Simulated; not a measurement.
**AlCO (doublet): one geometry, many settings**

Aim: run AlCO (doublet) at one geometry under a spread of methods and options, and see what each costs and gives.

Method: the settings change from run to run; program: unnamed code, Gaussian basis.

28 further runs of the same task are left out: 10 for a known fault of the program, 8 that didn't finish, 10 set aside as unsound or not needed.

## Step 1: The geometry

The geometry is a PBE0/def2-TZVP stationary point (not a proven minimum) of the parent state, kept for this charge and spin.

3 atoms, charge 0, spin multiplicity 2.

Atoms are counted from 1 here; the program's logs count them from 0.

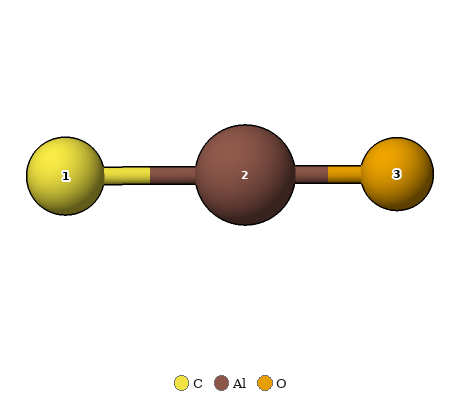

The geometry (carbon yellow, aluminium brown, oxygen amber); atoms are numbered from 1 in the order of the file.

## Step 2: HF/cc-pVDZ

The input, in.yaml:

```yaml
crystal:
  periodic: [false, false, false]
  atoms:
    - {symbol: C, position_ang: [0.000000, 0.000000, 1.794300]}
    - {symbol: Al, position_ang: [0.000000, 0.000000, -0.098300]}
    - {symbol: O, position_ang: [0.000000, 0.000000, -1.696000]}
basis:
  gaussian: {orbitals: cc-pVDZ}
magnetization: {spin_polarized: true, initial_magnetization: 1}
hamiltonian: {xc: hf}
accuracy: high
output: {forces: true, orbitals: {seedname: orbitals}}
```

On the command line:

```
$ dft run in.yaml --threads 1 --pin off --events-out ev --progress --plain --max-ram 2393MiB
```

What it wrote, cut to the lines that bear on the results:

```text
Functional definition: HF
  name "HF"
  cite "Fock, Z. Phys. 61, 126 (1930) doi:10.1007/BF01340294"
  parent pbe
[...]
895 factors; integrals over basis functions are off by at most 3.4e-9 eV
[...]
mean field -9645.06018990 eV, -354.4494243222 hartree, gradient 2.8e-8 eV, S^2 1.597132; 11 other end points of the search recorded, 0 dependent functions left out
[...]
reference -9645.06018990 eV, -354.4494243222 hartree; 14, 13 occupied and 32, 33 virtual orbitals, 895 factors
WARN: the results are in doubt because the forces break the atoms' symmetry
Total energy: -9645.06018990 eV, -354.4494243222 hartree
Atom 0 at     0.000000     0.000000     1.794300 Å, force     0.019773     0.000000     1.372918 eV/Å
Atom 1 at     0.000000     0.000000    -0.098300 Å, force    -0.043195    -0.000000    -1.466421 eV/Å
Atom 2 at     0.000000     0.000000    -1.696000 Å, force     0.023422     0.000000     0.093502 eV/Å
Dipole moment:    -0.012585     0.000000     0.986499 e Å
In doubt: the forces break the atoms' symmetry
```

It took 12 s on 1 thread of Intel Xeon at 2.50GHz, shared host.

From the report: ⟨S²⟩ of the determinant 1.597 (pure doublet: 0.75). The determinant is far from a pure spin state, so its energy mixes those of several spin states (harmless only where they are near-degenerate, as at dissociation). Mind the lines of doubt at the end of the log.

## Step 3: BCCD(T) on ROHF/cc-pVDZ

The input, in.yaml:

```yaml
crystal:
  periodic: [false, false, false]
  atoms:
    - {symbol: C, position_ang: [0.000000, 0.000000, 1.794300]}
    - {symbol: Al, position_ang: [0.000000, 0.000000, -0.098300]}
    - {symbol: O, position_ang: [0.000000, 0.000000, -1.696000]}
basis:
  gaussian: {orbitals: cc-pVDZ}
magnetization: {spin_polarized: false, initial_magnetization: 1}
hamiltonian: {pseudopotentials: {relativity: none}}
correlation: {method: bccd_t, electrons: outside_noble_gas}
output: {forces: true}
```

Launched as before.

What it wrote, cut to the lines that bear on the results:

```text
Functional definition: HF
  name "HF"
  cite "Fock, Z. Phys. 61, 126 (1930) doi:10.1007/BF01340294"
  parent pbe
[...]
442 factors; integrals over basis functions are off by at most 5.8e-4 eV
[...]
mean field -9644.32588213 eV, -354.4224390094 hartree, gradient 3.9e-6 eV, S^2 0.750000; 19 other end points of the search recorded, 0 dependent functions left out
[...]
determinant -9644.32588213 eV, -354.4224390094 hartree, with singles and doubles -9653.89349387 eV, -354.7740422555 hartree
determinant -9643.13560557 eV, -354.3786971525 hartree, with singles and doubles -9652.49074740 eV, -354.7224922738 hartree
determinant -9643.07661522 eV, -354.3765292974 hartree, with singles and doubles -9652.61329261 eV, -354.7269957273 hartree
determinant -9642.91185109 eV, -354.3704743271 hartree, with singles and doubles -9651.86989875 eV, -354.6996765068 hartree
[...]
unrestricted determinant -9645.06001885 eV, -354.4494180363 hartree, S^2 1.5971
7 core orbitals not correlated: weight in the atoms' cores, before any rotation towards them, 1.000 or more for the frozen orbitals, at most 0.000 for the correlated occupied ones
reference -9644.32588213 eV, -354.4224390094 hartree; 7, 6 occupied and 32, 33 virtual orbitals, 442 factors
second order -8.97806199 eV of doubles, -0.05852027 eV of singles
cycle   1  -9.37571847 eV  change    2.1e-1 eV  update   6.4e-2
[...]
cycle  23  -9.47944748 eV  change   -6.5e-7 eV  update   5.6e-7
perturbative correction -0.56597002 eV, -0.0207990147 hartree
[...]
Total energy: -9654.37129963 eV, -354.7916012936 hartree
Atom 0 at     0.000000     0.000000     1.794300 Å, force     0.000000     0.000000     2.750531 eV/Å
Atom 1 at     0.000000     0.000000    -0.098300 Å, force    -0.000000    -0.000000    -0.164953 eV/Å
Atom 2 at     0.000000     0.000000    -1.696000 Å, force    -0.000000     0.000000    -2.585578 eV/Å
Dipole moment:     0.000000     0.000000     0.568538 e Å
```

Run time: 47 s. Hardware: 1 thread of Intel Xeon at 2.50GHz, shared host.

From the report: correlation -10.0454 eV; largest double amplitude 0.09.

## Step 4: CCSD on ROHF/6-31++G**

The input, in.yaml:

```yaml
crystal:
  periodic: [false, false, false]
  atoms:
    - {symbol: C, position_ang: [0.000000, 0.000000, 1.794300]}
    - {symbol: Al, position_ang: [0.000000, 0.000000, -0.098300]}
    - {symbol: O, position_ang: [0.000000, 0.000000, -1.696000]}
basis:
  gaussian: {orbitals: "6-31++G**"}
magnetization: {spin_polarized: false, initial_magnetization: 1}
correlation: {method: ccsd, electrons: outside_noble_gas}
accuracy: high
scf: {omitted_lower_state_checks: [cluster_reference]}
```

The command is unchanged.

What it wrote, cut to the lines that bear on the results:

```text
Functional definition: HF
  name "HF"
  cite "Fock, Z. Phys. 61, 126 (1930) doi:10.1007/BF01340294"
  parent pbe
[...]
1011 factors; integrals over basis functions are off by at most 3.3e-9 eV
[...]
mean field -9644.13986050 eV, -354.4156028405 hartree, gradient 2.9e-8 eV, S^2 0.750000; 16 other end points of the search recorded, 0 dependent functions left out
7 core orbitals not correlated: weight in the atoms' cores, before any rotation towards them, 1.000 or more for the frozen orbitals, at most 0.000 for the correlated occupied ones
reference -9644.13986050 eV, -354.4156028405 hartree; 7, 6 occupied and 47, 48 virtual orbitals, 1011 factors
second order -9.01394797 eV of doubles, -0.05386284 eV of singles
cycle   1  -8.82906882 eV  change    2.4e-1 eV  update   1.8e-1
[...]
cycle  39  -9.54550828 eV  change  -4.7e-10 eV  update   1.4e-9
WARN: the results are in doubt because among natural orbitals full CI differs from the method by -0.133 eV
Total energy: -9653.68536878 eV, -354.7663937996 hartree
In doubt: among natural orbitals full CI differs from the method by -0.133 eV
Checks for a lower state left out: cluster_reference
```

Run time: 19 s. Hardware: 1 thread of Intel Xeon at 2.50GHz, shared host; peak memory 0.28 GiB.

From the report: correlation -9.5455 eV; T1 0.045; largest double amplitude 0.07. Mind the lines of doubt at the end of the log.

## Step 5: BCCD(T)/cc-pVDZ

The input, in.yaml:

```yaml
crystal:
  periodic: [false, false, false]
  atoms:
    - {symbol: C, position_ang: [0.000000, 0.000000, 1.794300]}
    - {symbol: Al, position_ang: [0.000000, 0.000000, -0.098300]}
    - {symbol: O, position_ang: [0.000000, 0.000000, -1.696000]}
basis:
  gaussian: {orbitals: cc-pVDZ}
magnetization: {spin_polarized: true, initial_magnetization: 1}
hamiltonian: {xc: {name: PBE0}}
correlation: {method: bccd_t, electrons: outside_noble_gas, diis_vectors: 1}
output: {forces: true}
```

Same command.

What it wrote, cut to the lines that bear on the results:

```text
Functional definition: PBE0
  name "PBE0"
  cite "Adamo & Barone, J. Chem. Phys. 110, 6158 (1999) doi:10.1063/1.478522"
  cite "Perdew, Burke & Ernzerhof, Phys. Rev. Lett. 77, 3865 (1996) doi:10.1103/PhysRevLett.77.3865"
  parent pbe
[...]
442 factors; integrals over basis functions are off by at most 5.8e-4 eV
[...]
mean field -9667.68444689 eV, -355.2808504312 hartree, gradient 8.0e-6 eV, S^2 1.515197; 8 other end points of the search recorded, 0 dependent functions left out
7 core orbitals not correlated: weight in the atoms' cores, before any rotation towards them, 1.000 or more for the frozen orbitals, at most 0.000 for the correlated occupied ones
reference -9644.39343021 eV, -354.4249213557 hartree; 7, 6 occupied and 32, 33 virtual orbitals, 442 factors
second order -9.58685083 eV of doubles, -0.46254351 eV of singles
cycle   1  -8.24329907 eV  change     1.8e0 eV  update   2.7e-1
[...]
cycle  57  -9.66405223 eV  change    4.8e-8 eV  update   3.1e-7
perturbative correction -0.64640889 eV, -0.0237550887 hartree
WARN: the results are in doubt because among natural orbitals the method converges to other amplitudes
[...]
WARN: the results are in doubt because the forces break the atoms' symmetry
Total energy: -9654.70389134 eV, -354.8038238133 hartree
Atom 0 at     0.000000     0.000000     1.794300 Å, force     0.000000    -0.000296     0.787401 eV/Å
Atom 1 at     0.000000     0.000000    -0.098300 Å, force    -0.000000     0.000648     1.406581 eV/Å
Atom 2 at     0.000000     0.000000    -1.696000 Å, force    -0.000000    -0.000351    -2.193982 eV/Å
Dipole moment:     0.000000    -0.001672     0.700172 e Å
In doubt: the forces break the atoms' symmetry
In doubt: among natural orbitals the method converges to other amplitudes
```

It took 60 s on 1 thread of Intel Xeon at 2.50GHz, shared host.

From the report: ⟨S²⟩ of the determinant 1.515 (pure doublet: 0.75); correlation -10.3105 eV; largest double amplitude 0.14. The determinant is far from a pure spin state, so its energy mixes those of several spin states (harmless only where they are near-degenerate, as at dissociation). Mind the lines of doubt at the end of the log.

## Step 6: BCCD on ROHF/cc-pVDZ

The input, in.yaml:

```yaml
crystal:
  periodic: [false, false, false]
  atoms:
    - {symbol: C, position_ang: [0.000000, 0.000000, 1.794300]}
    - {symbol: Al, position_ang: [0.000000, 0.000000, -0.098300]}
    - {symbol: O, position_ang: [0.000000, 0.000000, -1.696000]}
basis:
  gaussian: {orbitals: cc-pVDZ, fitting: {mean_field: def2-universal-jkfit}, point_charges: [{charge: -1.00, position_ang: [2.724, -0.799, -0.391]}]}
magnetization: {spin_polarized: false, initial_magnetization: 1}
correlation: {method: bccd, electrons: outside_noble_gas}
```

Same command.

What it wrote, cut to the lines that bear on the results:

```text
Functional definition: HF
  name "HF"
  cite "Fock, Z. Phys. 61, 126 (1930) doi:10.1007/BF01340294"
  parent pbe
[...]
280 factors; integrals over basis functions are off by at most 9.0e-2 eV
[...]
mean field -9645.47821420 eV, -354.4647864317 hartree, gradient 1.9e-6 eV, S^2 0.750000; 21 other end points of the search recorded, 0 dependent functions left out
[...]
determinant -9645.47821420 eV, -354.4647864317 hartree, with singles and doubles -9654.95486173 eV, -354.8130468051 hartree
determinant -9645.34111298 eV, -354.4597480551 hartree, with singles and doubles -9654.83283455 eV, -354.8085623889 hartree
determinant -9644.58933730 eV, -354.4321208083 hartree, with singles and doubles -9653.60509468 eV, -354.7634437810 hartree
determinant -9644.56545526 eV, -354.4312431596 hartree, with singles and doubles -9653.43144873 eV, -354.7570624099 hartree
[...]
determinant -9645.34111298 eV, -354.4597480551 hartree, with singles and doubles -9654.84883276 eV, -354.8091503125 hartree
determinant -9644.11131896 eV, -354.4145539584 hartree, with singles and doubles -9654.88221496 eV, -354.8103770857 hartree
unrestricted determinant -9646.50625523 eV, -354.5025662428 hartree, S^2 2.0507
7 core orbitals not correlated: weight in the atoms' cores, before any rotation towards them, 1.000 or more for the frozen orbitals, at most 0.000 for the correlated occupied ones
reference -9645.47821420 eV, -354.4647864317 hartree; 7, 6 occupied and 32, 33 virtual orbitals, 280 factors
second order -8.88531257 eV of doubles, -0.05893446 eV of singles
cycle   1  -9.27479081 eV  change    2.2e-1 eV  update   6.8e-2
[...]
cycle  24  -9.38990653 eV  change   -6.4e-7 eV  update   1.2e-5
WARN: the results are in doubt because among natural orbitals full CI differs from the method by -0.143 eV
Total energy: -9654.86812072 eV, -354.8098591320 hartree
In doubt: among natural orbitals full CI differs from the method by -0.143 eV
```

It took 38 s on 1 thread of Intel Xeon at 2.50GHz, shared host.

From the report: correlation -9.3899 eV; largest double amplitude 0.06. The program marks this result as in doubt; its last lines say why.

## Step 7: CISD/cc-pVTZ-DK

The input, in.yaml:

```yaml
crystal:
  periodic: [false, false, false]
  atoms:
    - {symbol: C, position_ang: [0.000000, 0.000000, 1.794300]}
    - {symbol: Al, position_ang: [0.000000, 0.000000, -0.098300]}
    - {symbol: O, position_ang: [0.000000, 0.000000, -1.696000]}
basis:
  gaussian: {orbitals: cc-pVTZ-DK}
magnetization: {spin_polarized: false, initial_magnetization: 1}
correlation: {active_space: {ras: {orbitals: [6, 1, 80], electrons: 13, max_holes: 2, max_particles: 2}, fixed_orbitals: true}}
scf: {lower_state_search: off}
```

Launched as before.

What it wrote, cut to the lines that bear on the results:

```text
Functional definition: HF
  name "HF"
  cite "Fock, Z. Phys. 61, 126 (1930) doi:10.1007/BF01340294"
  parent pbe
[...]
582 factors; integrals over basis functions are off by at most 1.3e-3 eV
[...]
mean field -9659.38952498 eV, -354.9760176735 hartree, gradient 4.5e-6 eV, S^2 0.750000; 0 other end points of the search recorded, 0 dependent functions left out
reference -9659.38952498 eV, -354.9760176735 hartree; 14, 13 occupied and 80, 81 virtual orbitals, 582 factors
state -9669.77533947 eV, -355.3576893166 hartree
Total energy: -9669.77533947 eV, -355.3576893166 hartree
Relativity: scalar
Checks for a lower state left out: stability, starts, cluster_reference, orbital_swaps, neighbouring_geometries, increment
```

Run time: 1.8 min. Hardware: 1 thread of Intel Xeon at 2.50GHz, shared host; peak memory 0.38 GiB.

From the report: 157,963 determinants.

## Step 8: The runs in one table

 † marks a result that the program doubts.

```
                                         level         correlated  functions  energy (eV)     time
                                  HF/cc-pVDZ †                            46   -9645.0602     12 s
                       BCCD(T) on ROHF/cc-pVDZ  outside noble gas         46   -9654.3713     47 s
                      CCSD on ROHF/6-31++G** †  outside noble gas         61   -9653.6854     19 s
          BCCD(T)/cc-pVDZ (on PBE0 orbitals) †  outside noble gas         46   -9654.7039     60 s
BCCD on ROHF/cc-pVDZ (beside a point charge) †  outside noble gas         46   -9654.8681     38 s
                               CISD/cc-pVTZ-DK            valence         94   -9669.7753  1.8 min
```

## Step 9: Summary of results

```
quantity                     value
    runs                         6
quickest        HF/cc-pVDZ †, 12 s
 slowest  CISD/cc-pVTZ-DK, 1.8 min
```

In words: Total energies in different bases, with other cores or another treatment of relativity can't be set against each other. CISD/cc-pVTZ-DK took 9 times as long as HF/cc-pVDZ †; the jobs differ in more than the method.
